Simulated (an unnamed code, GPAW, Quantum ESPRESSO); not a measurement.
# Bands by layer and vacuum level of monolayer Sc2CCl2, part 6 of 7

How far below the vacuum do the levels of monolayer Sc2CCl2 lie, and where along the normal do they sit?

unnamed code, Quantum ESPRESSO 7.5 and GPAW 26.7.0; DFT, LDA, plane-wave PAW, default files, scalar-relativistic (the session's first sound run).

So far. Step 4 (Bands by layer): The largest force component on a free atom is 0.100 eV/Å. The relaxation held a dispersion term that this run leaves out, so the two needn't agree; the term doesn't enter the levels.

### Step 8. Quantum ESPRESSO: bands

Level of this step: DFT, LDA, plane waves, ultrasoft GBRV pseudopotentials, scalar-relativistic (Quantum ESPRESSO).

The bands are solved at chosen points on the fixed potential, and their plane-wave coefficients give each state's share by layer.

bands.in

```
&control
  calculation = 'bands'
  prefix = 'pes'
  outdir = './tmp'
  pseudo_dir = './pp'
  verbosity = 'high'
/
&system
  ibrav = 0
  nat = 5
  ntyp = 3
  ecutwfc = 40.0
  ecutrho = 200.0
  occupations = 'smearing'
  nbnd = 28
  smearing = 'fd'
  degauss = 0.00147
/
&electrons
  conv_thr = 5e-09
  mixing_beta = 0.3
  electron_maxstep = 120
  mixing_mode = 'local-TF'
  diago_full_acc = .true.
/
ATOMIC_SPECIES
Cl 35.4500 cl_lda_v1.4.uspp.F.UPF
Sc 44.9559 sc_lda_v1.uspp.F.UPF
C 12.0110 c_lda_v1.2.uspp.F.UPF
CELL_PARAMETERS angstrom
 3.334859650 -0.000000000 -0.000000000
 -1.667429825 2.888073175 -0.000000000
 -0.000000000 -0.000000000 20.791038569
ATOMIC_POSITIONS crystal
Cl 0.333333333 0.666666667 0.636848720
Sc 0.666666667 0.333333333 0.558224659
C 0.000000000 0.000000000 0.500000000
Sc 0.333333333 0.666666667 0.441775341
Cl 0.666666667 0.333333333 0.363151280
K_POINTS crystal
48
 0.33333333 0.33333333 0.00000000 1
 0.31666667 0.31666667 0.00000000 1
 0.30000000 0.30000000 0.00000000 1
 0.28333333 0.28333333 0.00000000 1
 0.26666667 0.26666667 0.00000000 1
 0.25000000 0.25000000 0.00000000 1
 ! [... 40 more points ...]
 0.36666667 0.26666667 0.00000000 1
 0.35000000 0.30000000 0.00000000 1
```

Launch:

```console
$ OMP_NUM_THREADS=1 mpirun -n 8 pw.x -nk 8 -in bands.in > bands.out
```

The log of the run:

```text
[banner, memory and clock lines left out]
Program PWSCF v.7.5 starts

          URL

     Atomic positions and unit cell read from directory:
     ./tmp/pes.save/

     Message from routine setup:
     using ibrav=0 with symmetry is DISCOURAGED, use correct ibrav instead

     G-vector sticks info

     bravais-lattice index     =            0
     lattice parameter (alat)  =       6.3020  a.u.
     unit-cell volume          =    1351.3210 (a.u.)^3
     number of atoms/cell      =            5
     number of atomic types    =            3
     number of electrons       =        40.00
     number of Kohn-Sham states=           28
     kinetic-energy cutoff     =      40.0000  Ry
     charge density cutoff     =     200.0000  Ry
     Exchange-correlation= SLA  PZ   NOGX NOGC
                           (   1   1   0   0   0   0   0)

     celldm(1)=   6.301971  celldm(2)=   0.000000  celldm(3)=   0.000000
     celldm(4)=   0.000000  celldm(5)=   0.000000  celldm(6)=   0.000000

     crystal axes: (cart. coord. in units of alat)
               a(1) = (   1.000000  -0.000000  -0.000000 )
               a(2) = (  -0.500000   0.866025  -0.000000 )
               a(3) = (  -0.000000  -0.000000   6.234457 )

     reciprocal axes: (cart. coord. in units 2 pi/alat)
               b(1) = (  1.000000  0.577350  0.000000 )
               b(2) = (  0.000000  1.154701  0.000000 )
               b(3) = (  0.000000  0.000000  0.160399 )

     PseudoPot. # 1 for Cl read from file:
     ./pp/cl_lda_v1.4.uspp.F.UPF
     Pseudo is Ultrasoft + core correction, Zval =  7.0
     Generated by new atomic code, or converted to UPF format
     Using radial grid of  909 points,  6 beta functions with:
                l(1) =   0
                l(2) =   0
                l(3) =   1
                l(4) =   1
                l(5) =   2
                l(6) =   2
     Q(r) pseudized with  8 coefficients,  rinner =    1.300   1.300   1.300
                                                       1.300   1.300

     PseudoPot. # 2 for Sc read from file:
     ./pp/sc_lda_v1.uspp.F.UPF
     Pseudo is Ultrasoft + core correction, Zval = 11.0
     Generated by new atomic code, or converted to UPF format
     Using radial grid of  849 points,  6 beta functions with:
                l(1) =   0
                l(2) =   0
                l(3) =   1
                l(4) =   1
                l(5) =   2
                l(6) =   2
     Q(r) pseudized with  6 coefficients,  rinner =    1.200   1.200   1.200
                                                       1.200   1.200

     PseudoPot. # 3 for C  read from file:
     ./pp/c_lda_v1.2.uspp.F.UPF
     Pseudo is Ultrasoft + core correction, Zval =  4.0
     Generated by new atomic code, or converted to UPF format
     Using radial grid of  721 points,  4 beta functions with:
                l(1) =   0
                l(2) =   0
                l(3) =   1
                l(4) =   1
     Q(r) pseudized with  8 coefficients,  rinner =    1.100   1.100   1.100

     atomic species   valence    mass     pseudopotential
     Cl                7.00    35.45000     Cl( 1.00)
     Sc               11.00    44.95590     Sc( 1.00)
     C                 4.00    12.01100     C ( 1.00)

     12 Sym. Ops., with inversion, found

                                    s                        frac. trans.

      isym =  1     identity

 cryst.   s( 1) = (     1          0          0      )
                  (     0          1          0      )
                  (     0          0          1      )

 cart.    s( 1) = (  1.0000000  0.0000000  0.0000000 )
                  (  0.0000000  1.0000000  0.0000000 )
                  (  0.0000000  0.0000000  1.0000000 )

      isym =  2     180 deg rotation - cart. axis [1,0,0]

 cryst.   s( 2) = (     1          0          0      )
                  (    -1         -1          0      )
                  (     0          0         -1      )

 cart.    s( 2) = (  1.0000000  0.0000000  0.0000000 )
                  (  0.0000000 -1.0000000  0.0000000 )
                  (  0.0000000  0.0000000 -1.0000000 )

      isym =  3     120 deg rotation - cryst. axis [0,0,1]

 cryst.   s( 3) = (     0          1          0      )
                  (    -1         -1          0      )
                  (     0          0          1      )

 cart.    s( 3) = ( -0.5000000 -0.8660254  0.0000000 )
                  (  0.8660254 -0.5000000  0.0000000 )
                  (  0.0000000  0.0000000  1.0000000 )

      isym =  4     120 deg rotation - cryst. axis [0,0,-1]

 cryst.   s( 4) = (    -1         -1          0      )
                  (     1          0          0      )
                  (     0          0          1      )

 cart.    s( 4) = ( -0.5000000  0.8660254  0.0000000 )
                  ( -0.8660254 -0.5000000  0.0000000 )
                  (  0.0000000  0.0000000  1.0000000 )

      isym =  5     180 deg rotation - cryst. axis [0,1,0]

 cryst.   s( 5) = (    -1         -1          0      )
[...]
cart.    s( 5) = ( -0.5000000 -0.8660254  0.0000000 )
[...]
isym =  6     180 deg rotation - cryst. axis [1,1,0]

 cryst.   s( 6) = (     0          1          0      )
[...]
cart.    s( 6) = ( -0.5000000  0.8660254  0.0000000 )
[...]
isym =  7     inversion

 cryst.   s( 7) = (    -1          0          0      )
[...]
cart.    s( 7) = ( -1.0000000  0.0000000  0.0000000 )
[...]
isym =  8     inv. 180 deg rotation - cart. axis [1,0,0]

 cryst.   s( 8) = (    -1          0          0      )
[...]
cart.    s( 8) = ( -1.0000000  0.0000000  0.0000000 )
[...]
isym =  9     inv. 120 deg rotation - cryst. axis [0,0,1]

 cryst.   s( 9) = (     0         -1          0      )
[...]
cart.    s( 9) = (  0.5000000  0.8660254  0.0000000 )
[...]
isym = 10     inv. 120 deg rotation - cryst. axis [0,0,-1]

 cryst.   s(10) = (     1          1          0      )
[...]
cart.    s(10) = (  0.5000000 -0.8660254  0.0000000 )
[...]
isym = 11     inv. 180 deg rotation - cryst. axis [0,1,0]

 cryst.   s(11) = (     1          1          0      )
                  (     0         -1          0      )
                  (     0          0          1      )

 cart.    s(11) = (  0.5000000  0.8660254  0.0000000 )
                  (  0.8660254 -0.5000000  0.0000000 )
                  (  0.0000000  0.0000000  1.0000000 )

      isym = 12     inv. 180 deg rotation - cryst. axis [1,1,0]

 cryst.   s(12) = (     0         -1          0      )
[...]
k(    6) = (   0.2500000   0.4330127   0.0000000), wk =   0.0416667
        k(    7) = (   0.2333333   0.4041452   0.0000000), wk =   0.0416667
        k(    8) = (   0.2166667   0.3752777   0.0000000), wk =   0.0416667
        k(    9) = (   0.2000000   0.3464102   0.0000000), wk =   0.0416667
        k(   10) = (   0.1833333   0.3175426   0.0000000), wk =   0.0416667
        k(   11) = (   0.1666667   0.2886751   0.0000000), wk =   0.0416667
        k(   12) = (   0.1500000   0.2598076   0.0000000), wk =   0.0416667
        k(   13) = (   0.1333333   0.2309401   0.0000000), wk =   0.0416667
        k(   14) = (   0.1166667   0.2020726   0.0000000), wk =   0.0416667
        k(   15) = (   0.1000000   0.1732051   0.0000000), wk =   0.0416667
        k(   16) = (   0.0833333   0.1443376   0.0000000), wk =   0.0416667
[...]
cryst. coord.
[...]
k(   41) = (   0.4666667   0.0666667   0.0000000), wk =   0.0416667
        k(   42) = (   0.4500000   0.1000000   0.0000000), wk =   0.0416667
        k(   43) = (   0.4333333   0.1333333   0.0000000), wk =   0.0416667
        k(   44) = (   0.4166667   0.1666667   0.0000000), wk =   0.0416667
        k(   45) = (   0.4000000   0.2000000   0.0000000), wk =   0.0416667
        k(   46) = (   0.3833333   0.2333333   0.0000000), wk =   0.0416667
        k(   47) = (   0.3666667   0.2666667   0.0000000), wk =   0.0416667
        k(   48) = (   0.3500000   0.3000000   0.0000000), wk =   0.0416667

     Dense  grid:    64467 G-vectors     FFT dimensions: (  30,  30, 180)

     Smooth grid:    46179 G-vectors     FFT dimensions: (  25,  25, 160)

     Check: negative core charge=   -0.000002

     The potential is recalculated from file :
     ./tmp/pes.save/charge-density

     negative rho (up, down):  2.760E-02 0.000E+00
     Starting wfcs are   38 randomized atomic wfcs

     Band Structure Calculation
     Davidson diagonalization with overlap

     Computing kpt #:     1  of     6 on this pool

     Computing kpt #:     2  of     6 on this pool

     Computing kpt #:     3  of     6 on this pool

     Computing kpt #:     4  of     6 on this pool

     Computing kpt #:     5  of     6 on this pool

     Computing kpt #:     6  of     6 on this pool

     ethr =  1.25E-11,  avg # of iterations = 64.0

     End of band structure calculation

          k = 0.3333 0.5774 0.0000 (  5682 PWs)   bands (ev):

   -47.6307 -47.6307 -26.7931 -26.7931 -26.7918 -26.6345 -26.5434 -26.5434
   -14.9812 -14.9812  -7.7773  -4.7498  -4.7441  -4.4773  -4.4773  -3.7063
    -3.7063  -1.7052  -1.7052  -0.7945   2.9159   3.3288   3.3288   4.3381
     4.5059   4.5059   5.7577   6.1403

          k = 0.3167 0.5485 0.0000 (  5696 PWs)   bands (ev):

   -47.6328 -47.6288 -26.8088 -26.7956 -26.7733 -26.6319 -26.5513 -26.5356
   -14.9848 -14.9842  -7.7824  -4.7992  -4.7943  -4.4199  -4.3942  -3.7195
    -3.7034  -1.7690  -1.6249  -0.7993   2.8534   3.1357   3.5862   4.3231
     4.4241   4.6097   5.7671   6.0538

          k = 0.3000 0.5196 0.0000 (  5726 PWs)   bands (ev):

   -47.6354 -47.6273 -26.8215 -26.7995 -26.7544 -26.6246 -26.5597 -26.5276
   -14.9956 -14.9945  -7.7989  -4.8727  -4.8675  -4.2893  -4.2519  -3.7457
    -3.7097  -1.8088  -1.5353  -0.8143   2.7543   2.9462   3.8761   4.3040
     4.3358   4.7331   5.7902   5.9409

          k = 0.2833 0.4907 0.0000 (  5726 PWs)   bands (ev):

   -47.6386 -47.6260 -26.8301 -26.8030 -26.7365 -26.6136 -26.5680 -26.5199
   -15.0143 -15.0129  -7.8283  -4.9183  -4.9179  -4.1349  -4.0962  -3.7855
    -3.7243  -1.8233  -1.4382  -0.8392   2.6593   2.7637   4.1430   4.2446
     4.2941   4.8490   5.7630   5.8663

          k = 0.2667 0.4619 0.0000 (  5754 PWs)   bands (ev):

   -47.6421 -47.6251 -26.8346 -26.8045 -26.7202 -26.6004 -26.5753 -26.5127
   -15.0412 -15.0398  -7.8712  -4.9366  -4.9224  -3.9703  -3.9426  -3.8355
    -3.7425  -1.8130  -1.3362  -0.8723   2.5766   2.5910   4.1504   4.2951
     4.3623   4.9354   5.6037   5.9181

          k = 0.2500 0.4330 0.0000 (  5758 PWs)   bands (ev):

   -47.6462 -47.6247 -26.8351 -26.8030 -26.7063 -26.5859 -26.5805 -26.5063
[...]
4.5057   4.9713   5.4131   5.9904

          k = 0.2333 0.4041 0.0000 (  5764 PWs)   bands (ev):

[...]
4.5638   4.9435   5.2082   5.9500

          k = 0.2167 0.3753 0.0000 (  5770 PWs)   bands (ev):

[...]
4.5401   4.8557   5.0005   5.9207

          k = 0.2000 0.3464 0.0000 (  5766 PWs)   bands (ev):

[...]
4.4462   4.7266   4.8036   5.8938

          k = 0.1833 0.3175 0.0000 (  5770 PWs)   bands (ev):

[...]
4.3294   4.5806   4.6296   5.8484

          k = 0.1667 0.2887 0.0000 (  5791 PWs)   bands (ev):

[...]
4.2884   4.4489   4.4792   5.7629

          k = 0.1500 0.2598 0.0000 (  5801 PWs)   bands (ev):

[...]
4.1933   4.3469   4.3668   5.6312

          k = 0.1333 0.2309 0.0000 (  5801 PWs)   bands (ev):

[...]
4.0747   4.2320   4.3137   5.4604

          k = 0.1167 0.2021 0.0000 (  5805 PWs)   bands (ev):

[...]
3.9691   4.1376   4.2620   5.2602

          k = 0.1000 0.1732 0.0000 (  5815 PWs)   bands (ev):

[...]
3.8932   4.0687   4.2061   5.0405

          k = 0.0833 0.1443 0.0000 (  5819 PWs)   bands (ev):

[...]
3.8921   4.0267   4.1472   4.8120

[...]
k = 0.4667 0.3464 0.0000 (  5770 PWs)   bands (ev):

[...]
4.8635   4.8721   5.0260   5.6874

          k = 0.4500 0.3753 0.0000 (  5772 PWs)   bands (ev):

[...]
4.8625   4.8689   5.0462   5.7830

          k = 0.4333 0.4041 0.0000 (  5762 PWs)   bands (ev):

[...]
4.8031   4.8496   5.1404   5.8755

          k = 0.4167 0.4330 0.0000 (  5748 PWs)   bands (ev):

[...]
4.7268   4.8117   5.2896   5.9247

          k = 0.4000 0.4619 0.0000 (  5748 PWs)   bands (ev):

[...]
4.6490   4.7625   5.4756   5.9034

          k = 0.3833 0.4907 0.0000 (  5746 PWs)   bands (ev):

[...]
-15.0047 -15.0023  -7.8098  -5.0519  -4.9881  -4.0693  -4.0383  -3.7669
    -3.7052  -1.8791  -1.3999  -0.8262   2.1945   3.5104   3.8844   4.1544
     4.5766   4.7068   5.6767   5.8493

          k = 0.3667 0.5196 0.0000 (  5732 PWs)   bands (ev):

   -47.6348 -47.6276 -26.8297 -26.7971 -26.7515 -26.6255 -26.5556 -26.5305
   -14.9928 -14.9913  -7.7932  -4.9278  -4.8957  -4.2566  -4.2249  -3.7392
    -3.7050  -1.8323  -1.5177  -0.8101   2.5023   3.3717   3.7084   4.2265
     4.5149   4.6461   5.7999   5.8699

          k = 0.3500 0.5485 0.0000 (  5694 PWs)   bands (ev):

   -47.6327 -47.6289 -26.8114 -26.7935 -26.7731 -26.6320 -26.5504 -26.5363
   -14.9845 -14.9837  -7.7816  -4.8078  -4.8020  -4.4113  -4.3895  -3.7184
    -3.7030  -1.7744  -1.6203  -0.7987   2.7855   3.2691   3.5213   4.3029
     4.4761   4.5797   5.7682   6.0325

     XML data file, pseudopotentials, collected wavefunctions

```

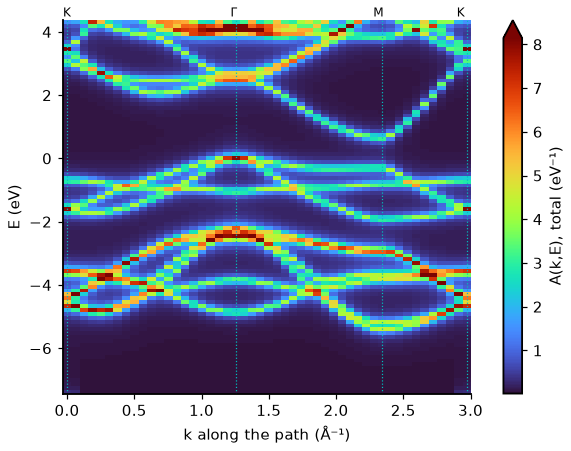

A(k,E), total over k along the path and E. Zero: valence-band maximum.

Peaks of A(k,E) at the labelled points: for each region the eleven nearest the zero at most, each over 6 % of that point's highest, and the highest may be left out; weight and spread sum the levels within three half widths or 0.3 eV, so near peaks share levels. Peaks of the spectral function, the first 40 of 66 rows:

```csv
point,weight on,E (eV),A (1/eV),weight near the peak,rms spread of levels (eV)
K,total,-4.63,8.652,4,0.135
K,total,-4.37,8.635,4,0.135
K,total,-3.59,8.11,2,0
K,total,-1.59,8.017,2,0
K,total,-0.67,4.022,1,0
K,total,3.03,4.306,1,0
K,total,3.45,8.147,2,0
K,top,-4.63,4.246,1.95,0.135
K,top,-4.37,4.17,1.95,0.135
K,top,-3.59,3.906,0.965,0
K,top,-1.59,0.534,0.13,0
K,top,-0.67,0.591,0.147,0
K,top,3.03,1.412,0.335,0
K,top,3.45,1.946,0.473,0
K,middle,-1.59,5.572,1.398,0
K,middle,-0.67,1.287,0.315,0
K,middle,3.03,0.66,0.146,0
K,middle,3.45,2.094,0.52,0
Γ,total,-4.85,4.013,1,0
Γ,total,-3.85,4.032,1,0
Γ,total,-2.49,8.781,4,0.115
Γ,total,-2.25,8.818,4,0.115
Γ,total,-1.05,4.097,1,0
Γ,total,0.01,7.942,2,0
Γ,total,2.51,8.635,3,0.089
Γ,total,2.69,5.317,3,0.089
Γ,total,4.07,17.58,5,0.038
Γ,top,-4.85,1.689,0.421,0
Γ,top,-3.85,1.845,0.458,0
Γ,top,-2.49,3.924,1.869,0.115
Γ,top,-2.25,4.285,1.869,0.115
Γ,top,-1.05,1.033,0.249,0
Γ,top,0.01,1.299,0.324,0
Γ,top,2.51,2.231,0.819,0.092
Γ,top,2.69,1.58,0.819,0.092
Γ,top,4.07,5.578,1.595,0.039
Γ,middle,-3.85,0.29,0.072,0
Γ,middle,-2.49,0.558,0.144,0.048
Γ,middle,-1.05,0.923,0.225,0
Γ,middle,0.01,3.985,1.009,0
```

Levels are drawn here with a half width of 0.08 eV, so heights of A(k,E) don't compare between steps with other widths.

(Part 6 of 7 ends here.)

[Logs are printed without paths, hosts, clocks, repeated set-up lines and the standing remarks that a program may print on its own settings, such as how far it seeks lower states.]

[Hosts, paths, dates, database ids (printed as entryN), source tags and the programs' standing remarks are cut or masked in the printed files.]

[Maps of the electrostatic potential energy from the unnamed code leave out the sawtooth potential of an applied field or a dipole correction, so their vacuum need not be flat; work functions include it.]
